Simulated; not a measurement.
Zn₁₂HS₁₂I: geometry relaxation (part 1 of 3)

System: Zn₁₂HS₁₂I (slab, 26 atoms in the cell).
Method: DFT PBE+D3(BJ), scalar-relativistic, plane waves, PAW, no spin polarisation.

The structure derives from an entry of the Crystallography Open Database. The input holds or restrains some coordinates. Forces given for the steps count only the free coordinates. It belongs to a series of runs on one base structure; here: 1 HI a cell, upright, over a hollow S-Zn site.

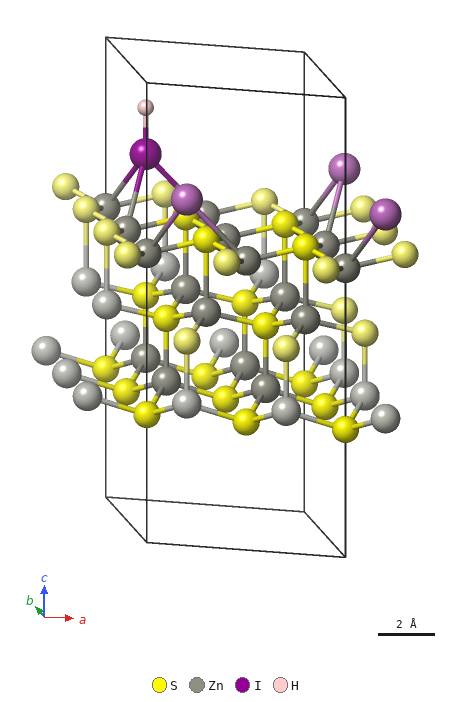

*The starting structure (ball-and-stick view of the cell of the calculation, with the vacuum cut short, seen slightly off an axis; neighbours outside the cell are drawn fainter). An atom can appear more than once, as a periodic image.*

Input
```yaml
crystal:
  lattice:
    - [7.601691382, 0.0, 0.0]
    - [-3.800845691, 6.5832578485, 0.0]
    - [0.0, 0.0, 26.7081994005]
  atoms:
    - { symbol: S, position: [0.5, 0.0, 0.2995334834] }
    - { symbol: S, position: [0.5, 0.5, 0.2995334834] }
    - { symbol: S, position: [0.0, 0.0, 0.2995334834] }
    - { symbol: S, position: [0.0, 0.5, 0.2995334834] }
    - { symbol: Zn, position: [0.1666666667, 0.8333333333, 0.3285824045] }
    - { symbol: Zn, position: [0.1666666667, 0.3333333333, 0.3285824045] }
    - { symbol: Zn, position: [0.6666666667, 0.8333333333, 0.3285824045] }
    - { symbol: Zn, position: [0.6666666667, 0.3333333333, 0.3285824045] }
    - { symbol: S, position: [0.6666666667, 0.8333333333, 0.4157291678] }
    - { symbol: S, position: [0.6666666667, 0.3333333333, 0.4157291678] }
    - { symbol: S, position: [0.1666666667, 0.8333333333, 0.4157291678] }
    - { symbol: S, position: [0.1666666667, 0.3333333333, 0.4157291678] }
    - { symbol: Zn, position: [0.3333333333, 0.6666666667, 0.4384795103] }
    - { symbol: Zn, position: [0.3333333333, 0.1666666667, 0.4384795103] }
    - { symbol: Zn, position: [0.8333333333, 0.6666666667, 0.4384795103] }
    - { symbol: Zn, position: [0.8333333333, 0.1666666667, 0.4384795103] }
    - { symbol: S, position: [0.8333333333, 0.6666666667, 0.5392921935] }
    - { symbol: S, position: [0.8333333333, 0.1666666667, 0.5392921935] }
    - { symbol: S, position: [0.3333333333, 0.6666666667, 0.5392921935] }
    - { symbol: S, position: [0.3333333333, 0.1666666667, 0.5392921935] }
    - { symbol: Zn, position: [0.5, 0.5, 0.5238909302] }
    - { symbol: Zn, position: [0.5, 0.0, 0.5238909302] }
    - { symbol: Zn, position: [0.0, 0.5, 0.5238909302] }
    - { symbol: Zn, position: [0.0, 0.0, 0.5238909302] }
    - { symbol: I, position: [0.1666666667, 0.8333333333, 0.6126778969] }
    - { symbol: H, position: [0.1666666667, 0.8333333333, 0.6772872693] }
basis:
  ecutwfc: 420
kpoints:
  mp_grid: { grid: [3, 3, 1] }
hamiltonian:
  xc: pbe
  dispersion: d3bj
scf:
  occupations: { method: gaussian, width: 0.05 }
output:
  forces: true
  eigenvalues: true
relax:
  adjacent_minimum: "off"
  f_tol: 0.04
  max_steps: 100
  constraints: [{ sites: [0, 1, 2, 3, 4, 5, 6, 7, 8, 9, 10, 11] }]
efield:
  axis: 3
  dipole_correction: true
  ramp_width: 0.04
```

Launch command:
```bash
dft run input.yaml --threads 4 --pin off --max-ram 12288MiB --backend cpu --events-out ev --progress --plain --runs-dir out
```

What the program printed
```
Engine: dft, x86_64-unknown-linux-gnu
Pseudopotentials: kind: paw
Pseudopotential: S, paw, valence charge 6, recommended cutoff 420 eV (normal), S.paw
Pseudopotential: Zn, paw, valence charge 12, recommended cutoff 420 eV (normal), Zn.paw
Pseudopotential: I, paw, valence charge 17, recommended cutoff 420 eV (normal), I.paw
Pseudopotential: H, paw, valence charge 1, recommended cutoff 420 eV (normal), H.paw
Functional definition: PBE
  parameter kappa = 0.804
  parameter beta = 0.06672455060314922
  exchange = pbe_x(kappa = kappa, mu = beta*pi^2/3)
  correlation = pbe_c(beta = beta)
Crystal: 26 atoms, lattice volume = 1336.582 Å³
Basis set: ecut = 420 eV, 26147 PW (Γ), exchange–correlation on 108×108×360 points (8 copies of the dense FFT grid, shifted against one another)
Bands: 143, of which v1, the nominal top of the filled ones, is band 117 counted from 1 (116 counted from 0)
Symmetry: 6 space group operations
Space group: P3m1 (ITA 156), of the structure as read, at distance tolerance 1.1e-4 Å
k-points: 3 of 9 (time reversal used)
Non-local potential: S, projectors of the file, l = 0: 2, l = 1: 2, l = 2: 2
Non-local potential: Zn, projectors of the file, l = 0: 2, l = 1: 2, l = 2: 3, l = 3: 1
Non-local potential: I, projectors of the file, l = 0: 2, l = 1: 2, l = 2: 2, l = 3: 2
Non-local potential: H, projectors of the file, l = 0: 2, l = 1: 1
PAW form: soft (Blöchl's): semilocal exchange-correlation on the pseudo side does not see the compensation charge
PAW one-centre angular grid: S, 110 points (default); XC on 64 Gauss nodes
PAW one-centre angular grid: Zn, 590 points (default); XC on 64 Gauss nodes
PAW one-centre angular grid: I, 590 points (default); XC on 64 Gauss nodes
PAW one-centre angular grid: H, 110 points (default); XC on 64 Gauss nodes
Initial density: superposition of atomic densities (neutral atoms: chi_scale 0, normalization atom), corrected by the library's trained network
Initial wavefunctions: pseudopotential atomic-orbital guess
Functional: x = pbe(κ = 0.804, μ = 0.2195149727645171), c = pbe(β = 0.06672455060314922)
SCF iter   1: F=—  HF=-58199.221797 eV  |F-HF|=—  |Δ(HF+E_count)|=         —  Δρ=2.69e-3  dr2=8.90e-1  ethr=1.77e-3  p=0.723 e·Å  D=9.79e-2 V/Å  ΔV_dip=-2.62 eV  dr2_dipole=4.40e-1  V_vac-E_F(+/−)=3.99/6.60 eV  ⟨swp⟩=11.0  Hψ=2398  notcnv=0  defer=14
efield: sawtooth ramp at fractional position 0.9684 (placed from the atoms, in the widest stretch of the axis that holds none; the zero of the levels goes with the place), width 0.0400; the density the first Hamiltonian is built on has a dipole p = 0.723 e·Å; the dipole correction subtracts the counter field D = 9.79e-2 V/Å, which shifts the + side's vacuum level by -2.62 eV against the − side's; the planar-averaged density in the ramp window peaks in size at 1.1e-5 e/Å³
preconditioner: auto → LDOS  [insulator: Δε(μ)=0.160 eV  Ē_g=10.120 eV  σ=0.050 eV  W_gap=0.54  n_scr=214 (ndim 8)  ℏωp=15.2 eV  f_vac=0.608  D(μ)=5.88/eV (n_scr^D=6)  ε∞_Penn≈3.3  β→1.0]
SCF iter   2: F=—  HF=-58199.249027 eV  |F-HF|=—  |Δ(HF+E_count)|=   2.72e-2  Δρ=3.15e-3  dr2=3.60e-1  ethr=3.80e-4  p=1.152 e·Å  D=1.56e-1 V/Å  ΔV_dip=-4.16 eV  dr2_dipole=6.36e-2  V_vac-E_F(+/−)=2.81/6.97 eV  ⟨swp⟩=3.0  Hψ=912  notcnv=0  defer=56
preconditioner: auto → Resta (q_TF=auto, 2.041 Å⁻¹)  ε∞=3.4  [insulator: Δε(μ)=0.207 eV  Ē_g=9.916 eV  σ=0.050 eV  W_gap=1.00  n_scr=214 (ndim 8)  ℏωp=15.2 eV  f_vac=0.607  D(μ)=0.10/eV (n_scr^D=0)  ε∞_Penn≈3.4  vacuum switching on, ρ_ref=7.1e-3 e/Å³  β→0.5]
SCF iter   3: F=—  HF=-58199.165793 eV  |F-HF|=—  |Δ(HF+E_count)|=   8.32e-2  Δρ=1.24e-3  dr2=1.80e-1  ethr=1.54e-4  p=1.067 e·Å  D=1.44e-1 V/Å  ΔV_dip=-3.86 eV  dr2_dipole=7.03e-2  V_vac-E_F(+/−)=3.09/6.95 eV  ⟨swp⟩=3.0  Hψ=729  notcnv=0  defer=56
SCF iter   4: F=—  HF=-58199.145416 eV  |F-HF|=—  |Δ(HF+E_count)|=   2.04e-2  Δρ=6.09e-4  dr2=2.36e-2  ethr=7.71e-5  p=1.003 e·Å  D=1.36e-1 V/Å  ΔV_dip=-3.63 eV  dr2_dipole=7.37e-3  V_vac-E_F(+/−)=3.20/6.83 eV  ⟨swp⟩=1.7  Hψ=497  notcnv=0  defer=55
SCF iter   5: F=—  HF=-58199.143455 eV  |F-HF|=—  |Δ(HF+E_count)|=   1.96e-3  Δρ=3.50e-4  dr2=8.59e-3  ethr=1.01e-5  p=0.964 e·Å  D=1.31e-1 V/Å  ΔV_dip=-3.49 eV  dr2_dipole=4.02e-3  V_vac-E_F(+/−)=3.25/6.74 eV  ⟨swp⟩=2.0  Hψ=629  notcnv=0  defer=55
SCF iter   6: F=—  HF=-58199.142661 eV  |F-HF|=—  |Δ(HF+E_count)|=   7.94e-4  Δρ=1.45e-4  dr2=1.43e-3  ethr=3.67e-6  p=0.980 e·Å  D=1.33e-1 V/Å  ΔV_dip=-3.54 eV  dr2_dipole=5.20e-4  V_vac-E_F(+/−)=3.21/6.75 eV  ⟨swp⟩=2.0  Hψ=674  notcnv=0  defer=55
SCF iter   7: F=—  HF=-58199.142488 eV  |F-HF|=—  |Δ(HF+E_count)|=   1.73e-4  Δρ=6.14e-5  dr2=4.50e-4  ethr=6.11e-7  p=0.985 e·Å  D=1.33e-1 V/Å  ΔV_dip=-3.56 eV  dr2_dipole=1.70e-4  V_vac-E_F(+/−)=3.19/6.75 eV  ⟨swp⟩=2.0  Hψ=677  notcnv=0  defer=59
SCF iter   8: F=-58199.142393 eV  HF=-58199.142439 eV  |F-HF|=4.61e-5  |Δ(HF+E_count)|=   4.86e-5  Δρ=2.52e-5  dr2=3.47e-5  ethr=1.71e-8  p=0.988 e·Å  D=1.34e-1 V/Å  ΔV_dip=-3.57 eV  dr2_dipole=1.27e-5  V_vac-E_F(+/−)=3.18/6.75 eV  ⟨swp⟩=16.7  Hψ=2980  notcnv=0
SCF 1 converged in 8 iterations: F = -58199.142393 eV  dr2 = 3.47e-5
  greatest PAW one-centre occupation: 0.999 electrons in one spin orbital (limit 2), on the I atom at site 24 (counted from 0), in its partial waves of l = 2
relax step   1: F+E_penalty+E_count = -58199.14239313 eV  Δ(F+E_penalty+E_count) = +0.000e0 eV  max|allowed force component| = 4.468e0 eV/Å  Δτ_max = 0.0000 Å  (8 SCF iters, dr2 threshold 4.00e-5 eV, accepted)
Initial density: handed on by an earlier stage of this run
Initial wavefunctions: those handed on with the density
iter 1 solved again at ethr=1.19e-4 eV; its pass at ethr=3.10e-3 eV (dr2=2.78e-1 eV) is discarded
SCF iter   1: F=—  HF=-58199.892902 eV  |F-HF|=—  |Δ(HF+E_count)|=         —  Δρ=3.33e-3  dr2=2.73e-1  ethr=1.19e-4  p=0.988 e·Å  D=1.34e-1 V/Å  ΔV_dip=-3.57 eV  dr2_dipole=9.80e-2  V_vac-E_F(+/−)=3.11/6.69 eV  ⟨swp⟩=2.0  Hψ=1702  notcnv=0  defer=56
efield: sawtooth ramp at fractional position 0.9684 (handed on by an earlier solve), width 0.0400; the density the first Hamiltonian is built on has a dipole p = 0.988 e·Å; the dipole correction subtracts the counter field D = 1.34e-1 V/Å, which shifts the + side's vacuum level by -3.57 eV against the − side's; the planar-averaged density in the ramp window peaks in size at 2.1e-6 e/Å³
preconditioner: auto → LDOS  [insulator: Δε(μ)=0.213 eV  Ē_g=10.069 eV  σ=0.050 eV  W_gap=0.64  n_scr=214 (ndim 8)  ℏωp=15.2 eV  f_vac=0.607  D(μ)=7.80/eV (n_scr^D=26)  ε∞_Penn≈3.3  β→1.0]
SCF iter   2: F=—  HF=-58199.884041 eV  |F-HF|=—  |Δ(HF+E_count)|=   8.86e-3  Δρ=1.63e-3  dr2=6.19e-2  ethr=1.17e-4  p=1.092 e·Å  D=1.48e-1 V/Å  ΔV_dip=-3.95 eV  dr2_dipole=4.71e-3  V_vac-E_F(+/−)=2.82/6.77 eV  ⟨swp⟩=3.0  Hψ=759  notcnv=0  defer=56
SCF iter   3: F=—  HF=-58199.871028 eV  |F-HF|=—  |Δ(HF+E_count)|=   1.30e-2  Δρ=6.99e-4  dr2=1.30e-2  ethr=2.65e-5  p=1.085 e·Å  D=1.47e-1 V/Å  ΔV_dip=-3.92 eV  dr2_dipole=9.78e-4  V_vac-E_F(+/−)=2.82/6.74 eV  ⟨swp⟩=2.7  Hψ=848  notcnv=0  defer=56
SCF iter   4: F=—  HF=-58199.868118 eV  |F-HF|=—  |Δ(HF+E_count)|=   2.91e-3  Δρ=2.17e-4  dr2=1.37e-3  ethr=5.55e-6  p=1.082 e·Å  D=1.46e-1 V/Å  ΔV_dip=-3.91 eV  dr2_dipole=2.97e-4  V_vac-E_F(+/−)=2.82/6.74 eV  ⟨swp⟩=2.0  Hψ=737  notcnv=0  defer=56
SCF iter   5: F=—  HF=-58199.868283 eV  |F-HF|=—  |Δ(HF+E_count)|=   1.66e-4  Δρ=2.48e-4  dr2=5.07e-4  ethr=5.87e-7  p=1.083 e·Å  D=1.47e-1 V/Å  ΔV_dip=-3.92 eV  dr2_dipole=3.27e-7  V_vac-E_F(+/−)=2.82/6.73 eV  ⟨swp⟩=2.3  Hψ=704  notcnv=0  defer=56
SCF iter   6: F=—  HF=-58199.868052 eV  |F-HF|=—  |Δ(HF+E_count)|=   2.31e-4  Δρ=3.94e-5  dr2=6.63e-5  ethr=2.17e-7  p=1.083 e·Å  D=1.47e-1 V/Å  ΔV_dip=-3.92 eV  dr2_dipole=1.86e-5  V_vac-E_F(+/−)=2.81/6.73 eV  ⟨swp⟩=2.0  Hψ=718  notcnv=0  defer=56
SCF iter   7: F=-58199.868060 eV  HF=-58199.868059 eV  |F-HF|=9.55e-7  |Δ(HF+E_count)|=   6.75e-6  Δρ=1.56e-5  dr2=6.17e-6  ethr=2.83e-8  p=1.084 e·Å  D=1.47e-1 V/Å  ΔV_dip=-3.92 eV  dr2_dipole=7.07e-8  V_vac-E_F(+/−)=2.81/6.73 eV  ⟨swp⟩=14.3  Hψ=2163  notcnv=0
SCF 2 converged in 7 iterations: F = -58199.868060 eV  dr2 = 6.17e-6
relax step   2: F+E_penalty+E_count = -58199.86805976 eV  Δ(F+E_penalty+E_count) = -7.257e-1 eV  max|allowed force component| = 1.584e0 eV/Å  Δτ_max = 0.1945 Å  (7 SCF iters, dr2 threshold 1.00e-4 eV, accepted)
[... from here on the SCF iterations and repeated set-up lines of each step are left out, up to the last step ...]
SCF 3 converged in 6 iterations: F = -58200.302662 eV  dr2 = 1.02e-5
relax step   3: F+E_penalty+E_count = -58200.30266169 eV  Δ(F+E_penalty+E_count) = -4.346e-1 eV  max|allowed force component| = 8.753e-1 eV/Å  Δτ_max = 0.1948 Å  (6 SCF iters, dr2 threshold 1.00e-4 eV, accepted)
SCF 4 converged in 6 iterations: F = -58200.548695 eV  dr2 = 4.47e-6
relax step   4: F+E_penalty+E_count = -58200.54869466 eV  Δ(F+E_penalty+E_count) = -2.460e-1 eV  max|allowed force component| = 4.483e-1 eV/Å  Δτ_max = 0.1949 Å  (6 SCF iters, dr2 threshold 9.62e-5 eV, accepted)
SCF 5 converged in 6 iterations: F = -58200.673933 eV  dr2 = 2.96e-6
relax step   5: F+E_penalty+E_count = -58200.67393349 eV  Δ(F+E_penalty+E_count) = -1.252e-1 eV  max|allowed force component| = 5.333e-1 eV/Å  Δτ_max = 0.1950 Å  (6 SCF iters, dr2 threshold 5.27e-5 eV, accepted)
SCF 6 converged in 6 iterations: F = -58200.756071 eV  dr2 = 3.21e-6
relax step   6: F+E_penalty+E_count = -58200.75607076 eV  Δ(F+E_penalty+E_count) = -8.214e-2 eV  max|allowed force component| = 3.461e-1 eV/Å  Δτ_max = 0.2000 Å  (6 SCF iters, dr2 threshold 7.46e-5 eV, accepted)
SCF 7 converged in 6 iterations: F = -58200.808519 eV  dr2 = 8.19e-6
relax step   7: F+E_penalty+E_count = -58200.80851892 eV  Δ(F+E_penalty+E_count) = -5.245e-2 eV  max|allowed force component| = 1.346e-1 eV/Å  Δτ_max = 0.2000 Å  (6 SCF iters, dr2 threshold 5.04e-5 eV, accepted)
SCF 8 converged in 8 iterations: F = -58200.837012 eV  dr2 = 9.78e-7
relax step   8: F+E_penalty+E_count = -58200.83701218 eV  Δ(F+E_penalty+E_count) = -2.849e-2 eV  max|allowed force component| = 9.428e-2 eV/Å  Δτ_max = 0.2000 Å  (8 SCF iters, dr2 threshold 2.74e-6 eV, accepted)
SCF 9 converged in 9 iterations: F = -58200.870014 eV  dr2 = 7.17e-8
relax step   9: F+E_penalty+E_count = -58200.87001404 eV  Δ(F+E_penalty+E_count) = -3.300e-2 eV  max|allowed force component| = 1.903e-1 eV/Å  Δτ_max = 0.1806 Å  (9 SCF iters, accepted)
SCF 10 converged in 10 iterations: F = -58200.904589 eV  dr2 = 1.57e-5
relax step  10: F+E_penalty+E_count = -58200.90458927 eV  Δ(F+E_penalty+E_count) = -3.458e-2 eV  max|allowed force component| = 1.617e-1 eV/Å  Δτ_max = 0.1927 Å  (10 SCF iters, dr2 threshold 1.78e-5 eV, accepted)
SCF 11 converged in 12 iterations: F = -58200.897900 eV  dr2 = 7.01e-6
relax step  11: F+E_penalty+E_count = -58200.89789998 eV  Δ(F+E_penalty+E_count) = +6.689e-3 eV  max|allowed force component| = 2.731e-1 eV/Å  Δτ_max = 0.2000 Å  (12 SCF iters, dr2 threshold 1.89e-5 eV, rejected (line search))
SCF 12 converged in 16 iterations: F = -58200.924061 eV  dr2 = 8.46e-8
relax step  12: F+E_penalty+E_count = -58200.92406073 eV  Δ(F+E_penalty+E_count) = -1.947e-2 eV  max|allowed force component| = 3.495e-2 eV/Å  Δτ_max = 0.0950 Å  (16 SCF iters, accepted)
```

Timing: the PBE+D3(BJ) relaxation behind this (26 atoms in its input) took 4.4 min of wall time on 4 threads of AMD EPYC 7R43 (Zen 3), with a peak memory of 2.8 GiB. The host was shared, and the program was a development build.
